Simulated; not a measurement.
## Single-point calculation, with input and output: HfO₂ (part 1 of 2)

HfO₂ (P2₁2₁2, 48 atoms in the cell), computed with DFT PBE, scalar-relativistic, plane waves, PAW, no spin polarisation.

The structure derives from a Materials Project entry.

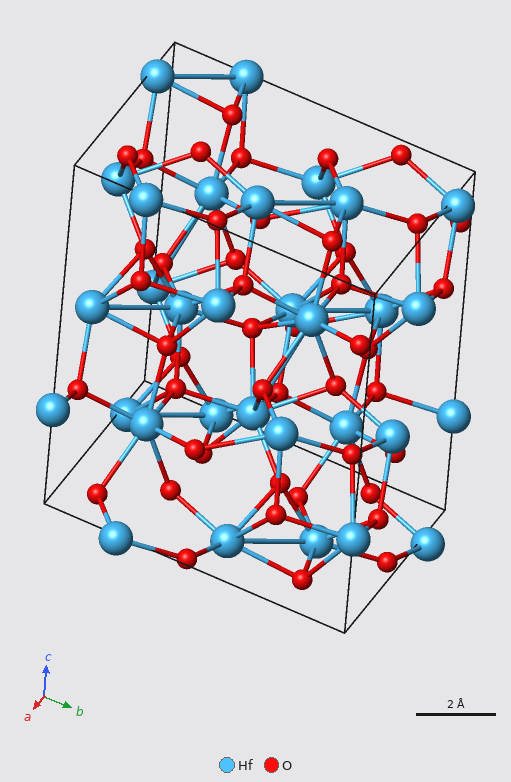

*The structure (ball-and-stick view of the cell of the calculation, seen at an oblique angle). An atom can appear more than once, as a periodic image.*

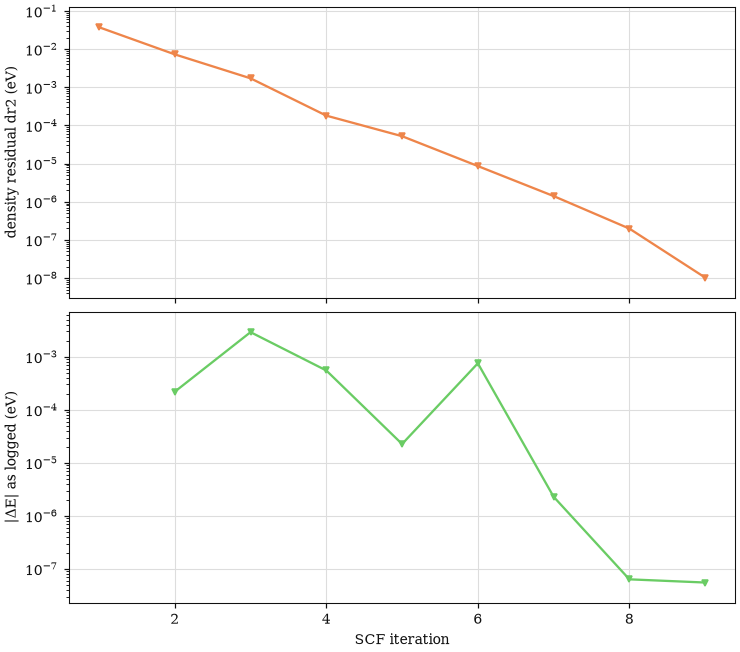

*Convergence of the self-consistent field: density residual dr2 and size of the energy change against the SCF iteration.*

The residual falls at every step.

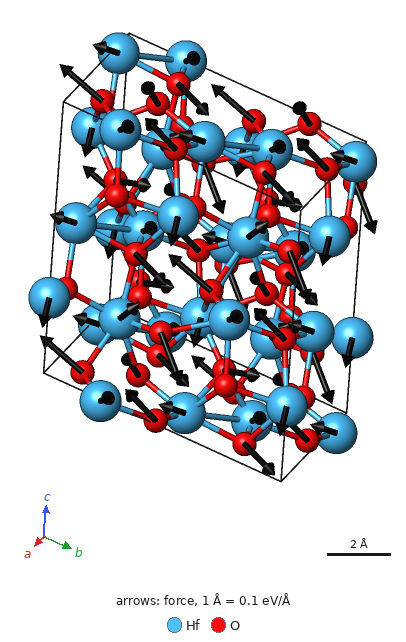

*Forces on the atoms as black arrows (ball-and-stick view of the cell of the calculation, seen slightly off an axis); the smallest are left out.*

The largest act on O33, O34, O35, O36, O37, O38 and 10 more (0.18 eV/Å); O17, O18, O19, O20, O21, O22 and 2 more (0.17 eV/Å); all 16 Hf atoms (0.10 eV/Å). Atoms are counted from 1 in the order of the input and aren't labelled in the picture. The geometry is not a stationary point of this energy.

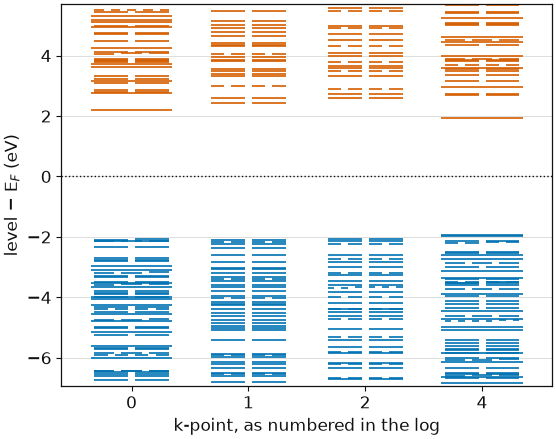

*Kohn–Sham levels near the Fermi level (dotted) at the few k-points that the log prints; levels within 0.02 eV of each other stand side by side.*

Among these points the highest filled and lowest empty levels are 3.86 eV apart, which is the gap on the mesh.

The input that produced these results follows, with the program's output.

Input file:
```yaml
crystal:
  lattice:
    - [-5.080319, 5.164867, 4.890884]
    - [5.080319, -5.164867, 4.890884]
    - [5.080319, 5.164867, -4.890884]
  atoms:
    - { symbol: Hf, position: [0.004866, 0.002671, 0.279604] }
    - { symbol: Hf, position: [0.504866, 0.502671, 0.279604] }
    - { symbol: Hf, position: [0.504866, 0.002671, 0.779604] }
    - { symbol: Hf, position: [0.004866, 0.502671, 0.779604] }
    - { symbol: Hf, position: [0.745134, 0.024739, 0.497805] }
    - { symbol: Hf, position: [0.245134, 0.524739, 0.497805] }
    - { symbol: Hf, position: [0.245134, 0.024739, 0.997805] }
    - { symbol: Hf, position: [0.745134, 0.524739, 0.997805] }
    - { symbol: Hf, position: [0.723066, 0.225261, 0.220396] }
    - { symbol: Hf, position: [0.223066, 0.725261, 0.220396] }
    - { symbol: Hf, position: [0.223066, 0.225261, 0.720396] }
    - { symbol: Hf, position: [0.723066, 0.725261, 0.720396] }
    - { symbol: Hf, position: [0.026934, 0.247329, 0.002195] }
    - { symbol: Hf, position: [0.526934, 0.747329, 0.002195] }
    - { symbol: Hf, position: [0.526934, 0.247329, 0.502195] }
    - { symbol: Hf, position: [0.026934, 0.747329, 0.502195] }
    - { symbol: O, position: [0.962188, 0.462188, 0.0] }
    - { symbol: O, position: [0.462188, 0.962188, 0.0] }
    - { symbol: O, position: [0.462188, 0.462188, 0.5] }
    - { symbol: O, position: [0.962188, 0.962188, 0.5] }
    - { symbol: O, position: [0.287812, 0.287812, 0.0] }
    - { symbol: O, position: [0.787812, 0.787812, 0.0] }
    - { symbol: O, position: [0.787812, 0.287812, 0.5] }
    - { symbol: O, position: [0.287812, 0.787812, 0.5] }
    - { symbol: O, position: [0.755473, 0.005473, 0.25] }
    - { symbol: O, position: [0.255473, 0.505473, 0.25] }
    - { symbol: O, position: [0.255473, 0.005473, 0.75] }
    - { symbol: O, position: [0.755473, 0.505473, 0.75] }
    - { symbol: O, position: [0.494527, 0.244527, 0.25] }
    - { symbol: O, position: [0.994527, 0.744527, 0.25] }
    - { symbol: O, position: [0.994527, 0.244527, 0.75] }
    - { symbol: O, position: [0.494527, 0.744527, 0.75] }
    - { symbol: O, position: [0.279557, 0.104325, 0.488417] }
    - { symbol: O, position: [0.779557, 0.604325, 0.488417] }
    - { symbol: O, position: [0.779557, 0.104325, 0.988417] }
    - { symbol: O, position: [0.279557, 0.604325, 0.988417] }
    - { symbol: O, position: [0.970443, 0.45886, 0.324768] }
    - { symbol: O, position: [0.470443, 0.95886, 0.324768] }
    - { symbol: O, position: [0.470443, 0.45886, 0.824768] }
    - { symbol: O, position: [0.970443, 0.95886, 0.824768] }
    - { symbol: O, position: [0.615908, 0.29114, 0.011583] }
    - { symbol: O, position: [0.115908, 0.79114, 0.011583] }
    - { symbol: O, position: [0.115908, 0.29114, 0.511583] }
    - { symbol: O, position: [0.615908, 0.79114, 0.511583] }
    - { symbol: O, position: [0.134092, 0.145675, 0.175232] }
    - { symbol: O, position: [0.634092, 0.645675, 0.175232] }
    - { symbol: O, position: [0.634092, 0.145675, 0.675232] }
    - { symbol: O, position: [0.134092, 0.645675, 0.675232] }
basis:
  ecutwfc: 420
  fft_grid_basis: typed
kpoints:
  mp_grid: { grid: [2, 2, 2] }
hamiltonian:
  xc: pbe
  pseudopotentials: { kind: paw }
scf:
  occupations: { method: gaussian, width: 0.05 }
output:
  forces: true
  stress: false
  eigenvalues: true
  bader: false
  write_density: true
  volumetric_format: npy
```

Command:
```bash
dft run input.yaml --threads 4 --pin off --max-ram 10240MiB --backend cpu --events-out ev --progress --plain --runs-dir out
```

The program's output:
```
Warning: the atoms were moved onto the symmetric positions of the space group found under crystal.symmetry.tolerance 1.0e-5 (fractional; no operation is sought that the atoms, as they stand in a round, miss by more than twice it, and no atom is moved by as much as it), and the run uses the moved positions. Before a round's move an operation carried an atom to 9.78e-6 Å from where it should land, the largest such distance. Atom 0 (counting from 0) moved farthest, by 6.09e-6 Å; the longest move in fractions of the cell, of whichever atom, is 0.06 of the tolerance, in 1 round. To run the atoms as typed, lower crystal.symmetry.tolerance until the operations that they miss are no longer found, or set crystal.symmetry.detect: false (a key that needs symmetry detection or time reversal refuses this as the deck is read). The positions used, in the order of the run's atom list: position: [0.004865749999999991, 0.0026707499999999757, 0.2796045]; position: [0.50486575, 0.5026707499999999, 0.2796045]; position: [0.50486575, 0.0026707499999999757, 0.7796045]; position: [0.004865749999999991, 0.5026707499999999, 0.7796045]; position: [0.74513425, 0.024738749999999986, 0.497805]; position: [0.24513425000000003, 0.52473875, 0.497805]; position: [0.24513425000000003, 0.024738749999999986, 0.997805]; position: [0.74513425, 0.52473875, 0.997805]; position: [0.72306625, 0.22526125000000002, 0.2203955]; position: [0.22306625000000002, 0.72526125, 0.2203955]; position: [0.22306625000000002, 0.22526125000000002, 0.7203955]; position: [0.72306625, 0.72526125, 0.7203955]; position: [0.02693375000000001, 0.24732925000000003, 0.002195]; position: [0.52693375, 0.7473292500000001, 0.002195]; position: [0.52693375, 0.24732925000000003, 0.502195]; position: [0.02693375000000001, 0.7473292500000001, 0.502195]; position: [0.962188, 0.462188, 0.0]; position: [0.462188, 0.962188, 0.0]; position: [0.462188, 0.462188, 0.5]; position: [0.962188, 0.962188, 0.5]; position: [0.287812, 0.287812, 0.0]; position: [0.787812, 0.787812, 0.0]; position: [0.787812, 0.287812, 0.5]; position: [0.287812, 0.787812, 0.5]; position: [0.755473, 0.005473, 0.25]; position: [0.255473, 0.505473, 0.25]; position: [0.255473, 0.005473, 0.75]; position: [0.755473, 0.505473, 0.75]; position: [0.494527, 0.244527, 0.25]; position: [0.994527, 0.744527, 0.25]; position: [0.994527, 0.244527, 0.75]; position: [0.494527, 0.744527, 0.75]; position: [0.279557, 0.104325, 0.488417]; position: [0.779557, 0.604325, 0.488417]; position: [0.779557, 0.104325, 0.988417]; position: [0.279557, 0.604325, 0.988417]; position: [0.970443, 0.45886, 0.324768]; position: [0.470443, 0.95886, 0.324768]; position: [0.470443, 0.45886, 0.824768]; position: [0.970443, 0.95886, 0.824768]; position: [0.615908, 0.29114, 0.011583]; position: [0.115908, 0.79114, 0.011583]; position: [0.115908, 0.29114, 0.511583]; position: [0.615908, 0.79114, 0.511583]; position: [0.134092, 0.145675, 0.175232]; position: [0.634092, 0.645675, 0.175232]; position: [0.634092, 0.145675, 0.675232]; position: [0.134092, 0.645675, 0.675232];
Engine: dft, aarch64-unknown-linux-gnu
Pseudopotentials: kind: paw
Pseudopotential: Hf, paw, valence charge 26, recommended cutoff 420 eV (normal), Hf.paw
Pseudopotential: O, paw, valence charge 6, recommended cutoff 420 eV (normal), O.paw
Functional definition: PBE
  parameter kappa = 0.804
  parameter beta = 0.06672455060314922
  exchange = pbe_x(kappa = kappa, mu = beta*pi^2/3)
  correlation = pbe_c(beta = beta)
Crystal: 48 atoms, lattice volume = 513.331 Å³
Basis set: ecut = 420 eV, 10089 PW (Γ), exchange–correlation on 120×120×120 points (8 copies of the dense FFT grid, shifted against one another)
Bands: 365, of which v1, the nominal top of the filled ones, is band 304 counted from 1 (303 counted from 0)
Symmetry: 16 space group operations
Space group: P21212 (ITA 18), of the structure as read, at distance tolerance 8.0e-5 Å
k-points: 5 of 8
Non-local potential: Hf, projectors of the file, l = 0: 3, l = 1: 2, l = 2: 2, l = 3: 3
Non-local potential: O, projectors of the file, l = 0: 2, l = 1: 2, l = 2: 1
PAW form: soft (Blöchl's): semilocal exchange-correlation on the pseudo side does not see the compensation charge
PAW one-centre angular grid: Hf, 590 points (default); XC on 64 Gauss nodes
PAW one-centre angular grid: O, 110 points (default); XC on 64 Gauss nodes
Initial density: superposition of atomic densities (neutral atoms: chi_scale 0, normalization atom), corrected by the library's trained network
Initial wavefunctions: pseudopotential atomic-orbital guess
Functional: x = pbe(κ = 0.804, μ = 0.2195149727645171), c = pbe(β = 0.06672455060314922)
SCF iter   1: F=—  HF=-269781.994513 eV  |F-HF|=—  |Δ(HF+E_count)|=         —  Δρ=3.89e-3  dr2=3.76e-2  ethr=1.77e-3  ⟨swp⟩=5.0  Hψ=5600  notcnv=0  defer=134
preconditioner: auto → Resta (q_TF=auto, 2.806 Å⁻¹)  ε∞=5.7  [insulator: Δε(μ)=3.889 eV  Ē_g=18.167 eV  σ=0.050 eV  W_gap=1.00  n_scr=192 (ndim 8)  ℏωp=39.3 eV  f_vac=0.012  D(μ)=0.00/eV (n_scr^D=0)  ε∞_Penn≈5.7]
SCF iter   2: F=—  HF=-269781.994294 eV  |F-HF|=—  |Δ(HF+E_count)|=   2.19e-4  Δρ=1.90e-3  dr2=7.30e-3  ethr=6.19e-6  ⟨swp⟩=2.0  Hψ=3300  notcnv=0  defer=153
SCF iter   3: F=—  HF=-269781.997208 eV  |F-HF|=—  |Δ(HF+E_count)|=   2.91e-3  Δρ=7.22e-4  dr2=1.72e-3  ethr=1.20e-6  ⟨swp⟩=2.0  Hψ=2710  notcnv=0  defer=93
automatic band count: iteration 3 solves 353 bands in place of 365: the levels show a gap, and the empty bands left out lie too high to hold charge; the band table lists the bands solved (type scf.n_extra_bands for more)
SCF iter   4: F=—  HF=-269781.997759 eV  |F-HF|=—  |Δ(HF+E_count)|=   5.51e-4  Δρ=1.72e-4  dr2=1.81e-4  ethr=2.82e-7  ⟨swp⟩=2.0  Hψ=2701  notcnv=0  defer=93
SCF iter   5: F=—  HF=-269781.997736 eV  |F-HF|=—  |Δ(HF+E_count)|=   2.26e-5  Δρ=9.50e-5  dr2=5.23e-5  ethr=2.97e-8  ⟨swp⟩=2.0  Hψ=3067  notcnv=0  defer=93
SCF iter   6: F=—  HF=-269781.996985 eV  |F-HF|=—  |Δ(HF+E_count)|=   7.52e-4  Δρ=3.79e-5  dr2=8.63e-6  ethr=8.60e-9  ⟨swp⟩=2.0  Hψ=2990  notcnv=0  defer=93
SCF iter   7: F=—  HF=-269781.996987 eV  |F-HF|=—  |Δ(HF+E_count)|=   2.29e-6  Δρ=1.72e-5  dr2=1.41e-6  ethr=1.42e-9  ⟨swp⟩=2.0  Hψ=2880  notcnv=0  defer=93
SCF iter   8: F=—  HF=-269781.996987 eV  |F-HF|=—  |Δ(HF+E_count)|=   6.34e-8  Δρ=7.11e-6  dr2=1.98e-7  ethr=2.31e-10  ⟨swp⟩=2.0  Hψ=2751  notcnv=0  defer=93
SCF iter   9: F=-269781.996987 eV  HF=-269781.996987 eV  |F-HF|=6.98e-9  |Δ(HF+E_count)|=   5.52e-8  Δρ=1.66e-6  dr2=1.03e-8  ethr=1.64e-11  ⟨swp⟩=9.6  Hψ=7149  notcnv=0
SCF 1 converged in 9 iterations: F = -269781.996987 eV  dr2 = 1.03e-8
  greatest PAW one-centre occupation: 0.999 electrons in one spin orbital (limit 2), on the Hf atom at site 15 (counted from 0), in its partial waves of l = 0
SCF converged after 9 iterations
Free energy (F): -269781.996987 eV
Harris-Foulkes:  -269781.996987 eV  (|F-HF|=6.98e-9)
Internal energy: -269781.996987 eV  (E = F + TS)
E sigma→0 (E₀):  -269781.996987 eV
Fermi energy:    17.810033 eV
--- Per-component energies (eV) ---
  E_band       = 1008.714697
  E_kinetic    = 12393.470497
  E_local      = -91762.146770  (includes V_loc(G=0)·N_el)
  E_nonlocal   = -18346.477290
  E_hartree    = 42186.887768
  E_xc         = -7176.637435
  E_vxc        = -7293.551810  (∫ρ·V_xc dr)
  E_paw        = -115902.216299  (= ΣΔE_a)
  E_vpaw       = 21643.576967  (= ΣTr[D̂ρ^β])
  E_aug_tail   = 0.079634  (compensation charges beyond the density's cutoff)
  E_ewald      = -91174.957093
  E_smearing   = -0.000000  (= −TS)
  E_closure    = -0.000000  (closes the sum)
  Σ components = -269781.996987   (vs F -269781.996987, Δ=0.00e0)
```

A run of the calculation behind this (48 atoms in its input) took 23 s (wall time) on 4 threads of Arm Neoverse V2, with a peak memory of 3.6 GiB. The host was shared, so the time is rough. The program was a development build.
